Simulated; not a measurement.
Single-point calculation of C₂H₅AlSi

System: C₂H₅AlSi.
Method: RKS PBE-D4/def2-TZVPP.

The geometry comes from this level: PBE0-D4/def2-TZVP.

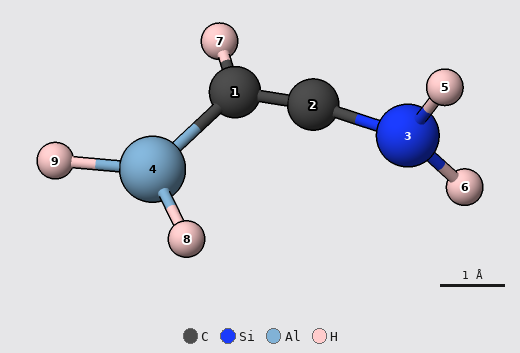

Figure 1. The structure as given in the input (ball-and-stick view, seen at a tilt; atoms are numbered from 1 in the order of the input). Sticks mark near contacts. Bond lengths as drawn: Al–C 1.95 Å, Al–H 1.58 to 1.59 Å, C–C 1.31 Å, C–H 1.09 Å, C–Si 1.70 Å and H–Si 1.47 Å.

**Input file**
```yaml
crystal:
  periodic: [false, false, false]
  atoms:
    - {symbol: C, position_ang: [0.808874, -0.179899, 0.678565]}
    - {symbol: C, position_ang: [0.340031, 0.730109, -0.131319]}
    - {symbol: Si, position_ang: [-0.498956, 1.708313, -1.245128]}
    - {symbol: Al, position_ang: [-0.228913, -1.831386, 0.780567]}
    - {symbol: H, position_ang: [0.002976, 1.811877, -2.627627]}
    - {symbol: H, position_ang: [-1.367134, 2.787208, -0.738944]}
    - {symbol: H, position_ang: [1.724612, 0.011572, 1.244295]}
    - {symbol: H, position_ang: [-1.527210, -1.932957, -0.116301]}
    - {symbol: H, position_ang: [0.238818, -3.010492, 1.738410]}
basis:
  gaussian: {orbitals: def2-TZVPP}
hamiltonian: {xc: pbe, dispersion: d4}
```

Hardware: 2 threads of Arm Neoverse V1, 23 GiB of memory available, shared host.

Launched with:
```bash
dft run in.yaml --threads 2 --pin off --events-out ev --progress --plain --max-ram 4352MiB
```

**The program's output**
```
Functional definition: PBE
  name "PBE"
  cite "Perdew, Burke & Ernzerhof, Phys. Rev. Lett. 77, 3865 (1996) doi:10.1103/PhysRevLett.77.3865"
  parent pbe
  parameter kappa = 0.804
  parameter beta = 0.06672455060314922
  exchange = pbe_x(kappa = kappa, mu = beta*pi^2/3)
  correlation = pbe_c(beta = beta)
1212 factors; their error is unknown
mean field evaluation 1: about -16601.1147 eV, gradient 7.6e1 eV
mean field evaluation 2: about -16438.2230 eV, gradient 1.9e2 eV
mean field evaluation 4: about -16616.3169 eV, gradient 1.6e1 eV
mean field evaluation 8: about -16617.4189 eV, gradient 1.7e-1 eV
mean field evaluation 16: about -16617.3947 eV, gradient 1.7e-4 eV
mean field -16617.39468996 eV, -610.6779911812 hartree, gradient 3.3e-5 eV, S^2 0.000000; 0 other end points of the search recorded, 0 dependent functions left out
reference -16617.39474038 eV, -610.6779930342 hartree; 22, 22 occupied and 194, 194 virtual orbitals, 1212 factors
Total energy: -16617.59655671 eV, -610.6854096478 hartree
```

**Key numbers**

| quantity | value |
| --- | --- |
| outcome | converged |
| total energy | −16617.5966 eV |
| mean-field energy | −16617.3947 eV |
| dispersion energy | −0.2018 eV |
| SCF solution under orbital rotations | stable |
| wall time | 2.9 s (CPU time 5.4 s) |
| peak memory | 0.43 GiB |
